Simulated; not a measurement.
**MgHO (doublet): correlated methods under varied settings at scale of all distances = 1.000**

Aim: run MgHO (doublet) at one geometry under a spread of methods and options, and see what each costs and gives.

Program: an electronic-structure code, Gaussian basis. Level of theory: the settings change from run to run. These are calculated values, not measurements.

28 further runs of the same task are left out: 8 for a known fault of the program, 20 that didn't finish.

### Step 1. What is computed

The geometry derives from a PBE0/def2-TZVP stationary point (not a proven minimum). All distances are scaled together.

3 atoms, charge 0, spin multiplicity 2.

Atoms are counted from 1 here; the program's logs count them from 0.

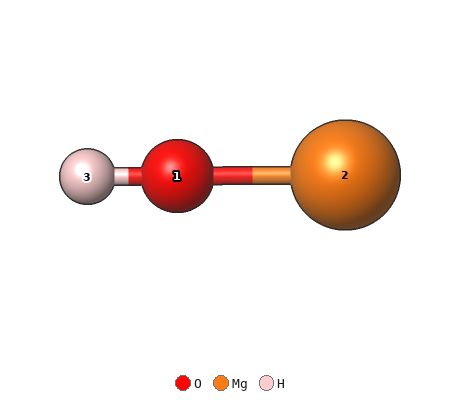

The geometry (oxygen red, magnesium orange, hydrogen pink); atoms are numbered from 1 in the order of the file.

### Step 2. MRCISD+Q(1,2)/6-31G

Contents of in.yaml:

```yaml
crystal:
  periodic: [false, false, false]
  atoms:
    - {symbol: O, position_ang: [0.000000, 0.000000, 0.273500]}
    - {symbol: Mg, position_ang: [0.000000, 0.000000, -1.494800]}
    - {symbol: H, position_ang: [0.000000, 0.000000, 1.221300]}
basis:
  gaussian: {orbitals: 6-31G}
magnetization: {spin_polarized: false, initial_magnetization: 1}
correlation: {method: fic_mrcisd_q, electrons: outside_noble_gas, active_space: {window: {electrons: 1, orbitals: 2}}}
```

Run with:

```sh
> dft run in.yaml --threads 1 --pin off --events-out ev --progress --plain --max-ram 2393MiB
```

The program printed:

```text
Functional definition: HF
  name "HF"
  cite "Fock, Z. Phys. 61, 126 (1930) doi:10.1007/BF01340294"
  parent pbe
  exchange = exact_x
  correlation = 0
244 factors; integrals over basis functions are off by at most 3.3e-4 eV
mean field evaluation 1: about -7480.6961 eV, gradient 4.0e1 eV
mean field evaluation 2: about -7480.7112 eV, gradient 4.0e1 eV
mean field evaluation 4: about -7484.2567 eV, gradient 1.3e0 eV
mean field evaluation 8: about -7484.2787 eV, gradient 6.5e-4 eV
mean field evaluation 16: about -7480.7948 eV, gradient 2.3e0 eV
mean field -7484.27872388 eV, -275.0421700763 hartree, gradient 4.4e-6 eV, S^2 0.750000; 3 other end points of the search recorded, 0 dependent functions left out
reference -7484.27872388 eV, -275.0421700763 hartree; 11, 10 occupied and 13, 14 virtual orbitals, 244 factors
state -7484.27872388 eV, -275.0421700763 hartree
contracted CI cycle   1: correlation 0.00000000 eV, 0.0000000000 hartree, residual 1.84e1 eV
contracted CI cycle   2: correlation -3.40947599 eV, -0.1252959317 hartree, residual 2.81e0 eV
contracted CI cycle   3: correlation -3.55317912 eV, -0.1305769244 hartree, residual 1.09e0 eV
contracted CI cycle   4: correlation -3.57342724 eV, -0.1313210290 hartree, residual 2.80e-1 eV
contracted CI cycle   5: correlation -3.57517298 eV, -0.1313851835 hartree, residual 8.90e-2 eV
contracted CI cycle   6: correlation -3.57532869 eV, -0.1313909061 hartree, residual 2.87e-2 eV
contracted CI cycle   7: correlation -3.57534426 eV, -0.1313914782 hartree, residual 7.83e-3 eV
contracted CI cycle   8: correlation -3.57534544 eV, -0.1313915214 hartree, residual 2.18e-3 eV
contracted CI cycle   9: correlation -3.57534553 eV, -0.1313915249 hartree, residual 5.33e-4 eV
contracted CI cycle  10: correlation -3.57534554 eV, -0.1313915251 hartree, residual 1.62e-4 eV
state -7484.27872388 eV, -275.0421700763 hartree; corrected -7488.03377198 eV, -275.1801655488 hartree
WARN: 1 active orbitals are nearly empty or full. The corrections depend on them more than the energy does, and are more stable in an active space without them
Total energy: -7488.03377198 eV, -275.1801655488 hartree
```

It took 0.45 s on 1 thread of Arm Neoverse V1, shared host.

From the report: 1 determinant; active occupations 1.00, 0.00. The report marks this result as in doubt.

### Step 3. CISD/6-31G

in.yaml: that of step 2 with these lines changed.

```diff
@@ -9,2 +9,3 @@
 magnetization: {spin_polarized: false, initial_magnetization: 1}
-correlation: {method: fic_mrcisd_q, electrons: outside_noble_gas, active_space: {window: {electrons: 1, orbitals: 2}}}
+correlation: {active_space: {ras: {orbitals: [4, 1, 13], electrons: 9, max_holes: 2, max_particles: 2}, fixed_orbitals: true}}
+scf: {lower_state_search: off}
```

Same command.

The program printed:

```text
Functional definition: HF
  name "HF"
  cite "Fock, Z. Phys. 61, 126 (1930) doi:10.1007/BF01340294"
  parent pbe
  exchange = exact_x
  correlation = 0
these checks for a lower state are left out or cut short: stability, starts, cluster_reference, orbital_swaps, neighbouring_geometries, increment
244 factors; integrals over basis functions are off by at most 3.3e-4 eV
mean field evaluation 1: about -7480.6961 eV, gradient 4.0e1 eV
mean field evaluation 2: about -7480.7112 eV, gradient 4.0e1 eV
mean field evaluation 4: about -7484.2567 eV, gradient 1.3e0 eV
mean field evaluation 8: about -7484.2787 eV, gradient 6.5e-4 eV
mean field -7484.27872388 eV, -275.0421700763 hartree, gradient 4.4e-6 eV, S^2 0.750000; 0 other end points of the search recorded, 0 dependent functions left out
reference -7484.27872388 eV, -275.0421700763 hartree; 11, 10 occupied and 13, 14 virtual orbitals, 244 factors
state -7487.85764215 eV, -275.1736928968 hartree
Total energy: -7487.85764215 eV, -275.1736928968 hartree
Checks for a lower state left out: stability, starts, cluster_reference, orbital_swaps, neighbouring_geometries, increment
```

It took 0.63 s on 1 thread of Arm Neoverse V1, shared host.

From the report: 2,084 determinants.

### Step 4. MP2 on UHF/6-31++G**

Contents of in.yaml:

```yaml
crystal:
  periodic: [false, false, false]
  atoms:
    - {symbol: O, position_ang: [0.000000, 0.000000, 0.273500]}
    - {symbol: Mg, position_ang: [0.000000, 0.000000, -1.494800]}
    - {symbol: H, position_ang: [0.000000, 0.000000, 1.221300]}
basis:
  gaussian: {orbitals: "6-31++G**", fitting: {mean_field: def2-universal-jkfit}, point_charges: [{charge: 0.50, position_ang: [4.488, -0.497, -0.988]}]}
magnetization: {spin_polarized: true, initial_magnetization: 1}
correlation: {method: mp2, electrons: valence}
output: {forces: true}
```

The command is unchanged.

The program printed:

```text
Functional definition: HF
  name "HF"
  cite "Fock, Z. Phys. 61, 126 (1930) doi:10.1007/BF01340294"
  parent pbe
  exchange = exact_x
  correlation = 0
207 factors; integrals over basis functions are off by at most 3.2e-1 eV
mean field evaluation 1: about -7480.9236 eV, gradient 3.1e1 eV
mean field evaluation 2: about -7482.8137 eV, gradient 2.5e1 eV
mean field evaluation 4: about -7485.0556 eV, gradient 6.8e-1 eV
mean field evaluation 8: about -7481.5050 eV, gradient 4.1e-1 eV
mean field evaluation 16: about -7485.0548 eV, gradient 9.9e-1 eV
mean field -7485.07057882 eV, -275.0712702086 hartree, gradient 1.1e-6 eV, S^2 0.750667; 2 other end points of the search recorded, 0 dependent functions left out
2 core orbitals not correlated: weight in the atoms' cores, before any rotation towards them, 1.000 or more for the frozen orbitals, at most 0.000 for the correlated occupied ones
reference -7485.07057882 eV, -275.0712702086 hartree; 9, 8 occupied and 37, 38 virtual orbitals, 207 factors
second order -5.97472989 eV of doubles, -0.00000000 eV of singles
the calculation of the forces begins
Total energy: -7491.04530871 eV, -275.2908374823 hartree
Atom 0 at     0.000000     0.000000     0.273500 Å, force     0.218512    -0.024198     0.304632 eV/Å
Atom 1 at     0.000000     0.000000    -1.494800 Å, force    -0.108355     0.011999    -0.745519 eV/Å
Atom 2 at     0.000000     0.000000     1.221300 Å, force    -0.092701     0.010266     0.412866 eV/Å
Dipole moment:    -0.209408     0.023190    -0.230841 e Å
```

Wall time 0.42 s (1 thread of Arm Neoverse V1, shared host).

From the report: ⟨S²⟩ of the determinant 0.751 (pure doublet: 0.75).

### Step 5. CCSD on ROHF/def2-SVPD

Contents of in.yaml:

```yaml
crystal:
  periodic: [false, false, false]
  atoms:
    - {symbol: O, position_ang: [0.000000, 0.000000, 0.273500]}
    - {symbol: Mg, position_ang: [0.000000, 0.000000, -1.494800]}
    - {symbol: H, position_ang: [0.000000, 0.000000, 1.221300]}
basis:
  gaussian: {orbitals: def2-SVPD, fitting: {mean_field: def2-universal-jkfit}}
magnetization: {spin_polarized: false, initial_magnetization: 1}
correlation: {method: ccsd, electrons: outside_noble_gas, diis_vectors: 4}
scf: {omitted_lower_state_checks: [cluster_reference]}
```

Launched as before.

The program printed:

```text
Functional definition: HF
  name "HF"
  cite "Fock, Z. Phys. 61, 126 (1930) doi:10.1007/BF01340294"
  parent pbe
  exchange = exact_x
  correlation = 0
these checks for a lower state are left out or cut short: cluster_reference
207 factors; integrals over basis functions are off by at most 2.5e-1 eV
mean field evaluation 1: about -7478.0180 eV, gradient 4.2e1 eV
mean field evaluation 2: about -7479.7885 eV, gradient 3.4e1 eV
mean field evaluation 4: about -7481.9239 eV, gradient 3.1e-1 eV
mean field evaluation 8: about -7477.9937 eV, gradient 3.2e-1 eV
mean field evaluation 16: about -7477.9948 eV, gradient 9.5e-4 eV
mean field -7481.92514998 eV, -274.9556778306 hartree, gradient 1.4e-6 eV, S^2 0.750000; 3 other end points of the search recorded, 0 dependent functions left out
6 core orbitals not correlated: weight in the atoms' cores, before any rotation towards them, 1.000 or more for the frozen orbitals, at most 0.000 for the correlated occupied ones
reference -7481.92514998 eV, -274.9556778306 hartree; 5, 4 occupied and 41, 42 virtual orbitals, 207 factors
second order -6.05755661 eV of doubles, -0.00162573 eV of singles
cycle   1  -5.96856985 eV  change    9.1e-2 eV  update   7.5e-2
cycle   2  -6.11775915 eV  change   -1.5e-1 eV  update   2.3e-2
cycle   3  -6.16903964 eV  change   -5.1e-2 eV  update   1.4e-2
cycle   4  -6.16825936 eV  change    7.8e-4 eV  update   3.8e-3
cycle   5  -6.16581631 eV  change    2.4e-3 eV  update   1.8e-3
cycle   6  -6.16617472 eV  change   -3.6e-4 eV  update   5.3e-4
cycle   7  -6.16592741 eV  change    2.5e-4 eV  update   1.8e-4
cycle   8  -6.16597512 eV  change   -4.8e-5 eV  update   7.1e-5
cycle   9  -6.16601619 eV  change   -4.1e-5 eV  update   2.4e-5
cycle  10  -6.16603143 eV  change   -1.5e-5 eV  update   1.1e-5
cycle  11  -6.16603933 eV  change   -7.9e-6 eV  update   4.8e-6
cycle  12  -6.16604127 eV  change   -1.9e-6 eV  update   2.0e-6
Total energy: -7488.09119125 eV, -275.1822756679 hartree
Checks for a lower state left out: cluster_reference
```

Run time: 0.72 s. Hardware: 1 thread of Arm Neoverse V1, shared host.

From the report: correlation -6.1660 eV; T1 0.020; largest double amplitude 0.03.

### Step 6. BCCD(T) on ROHF/6-31G

Contents of in.yaml:

```yaml
crystal:
  periodic: [false, false, false]
  atoms:
    - {symbol: O, position_ang: [0.000000, 0.000000, 0.273500]}
    - {symbol: Mg, position_ang: [0.000000, 0.000000, -1.494800]}
    - {symbol: H, position_ang: [0.000000, 0.000000, 1.221300]}
basis:
  gaussian: {orbitals: 6-31G}
magnetization: {spin_polarized: false, initial_magnetization: 1}
correlation: {method: bccd_t, electrons: all}
```

Launched as before.

The program printed:

```text
Functional definition: HF
  name "HF"
  cite "Fock, Z. Phys. 61, 126 (1930) doi:10.1007/BF01340294"
  parent pbe
  exchange = exact_x
  correlation = 0
244 factors; integrals over basis functions are off by at most 3.3e-4 eV
mean field evaluation 1: about -7480.6961 eV, gradient 4.0e1 eV
mean field evaluation 2: about -7480.7112 eV, gradient 4.0e1 eV
mean field evaluation 4: about -7484.2567 eV, gradient 1.3e0 eV
mean field evaluation 8: about -7484.2787 eV, gradient 6.5e-4 eV
mean field evaluation 16: about -7484.2787 eV, gradient 6.2e-2 eV
mean field evaluation 32: about -7484.2787 eV, gradient 4.4e-6 eV
mean field evaluation 64: about -7480.3230 eV, gradient 1.6e0 eV
mean field -7484.27872388 eV, -275.0421700763 hartree, gradient 4.4e-6 eV, S^2 0.750000; 3 other end points of the search recorded, 0 dependent functions left out
mean field evaluation 96: about -7484.2803 eV, gradient 5.2e-1 eV
reference -7484.27872388 eV, -275.0421700763 hartree; 11, 10 occupied and 13, 14 virtual orbitals, 244 factors
second order -3.74635662 eV of doubles, -0.00325905 eV of singles
cycle   1  -3.67495809 eV  change    7.5e-2 eV  update   7.5e-2
cycle   2  -3.79476878 eV  change   -1.2e-1 eV  update   2.6e-2
cycle   3  -3.83928756 eV  change   -4.5e-2 eV  update   1.9e-2
cycle   4  -3.83448086 eV  change    4.8e-3 eV  update   4.7e-3
cycle   5  -3.83033963 eV  change    4.1e-3 eV  update   1.7e-3
cycle   6  -3.83005273 eV  change    2.9e-4 eV  update   5.4e-4
cycle   7  -3.83000069 eV  change    5.2e-5 eV  update   2.1e-4
cycle   8  -3.83001244 eV  change   -1.2e-5 eV  update   8.4e-5
cycle   9  -3.83003008 eV  change   -1.8e-5 eV  update   3.0e-5
cycle  10  -3.83003879 eV  change   -8.7e-6 eV  update   1.2e-5
perturbative correction -0.07951999 eV, -0.0029223058 hartree
Total energy: -7488.18828267 eV, -275.1858437117 hartree
```

It took 0.84 s on 1 thread of Arm Neoverse V1, shared host.

From the report: correlation -3.9096 eV; largest double amplitude 0.05.

(Part 1 of 2 ends here.)
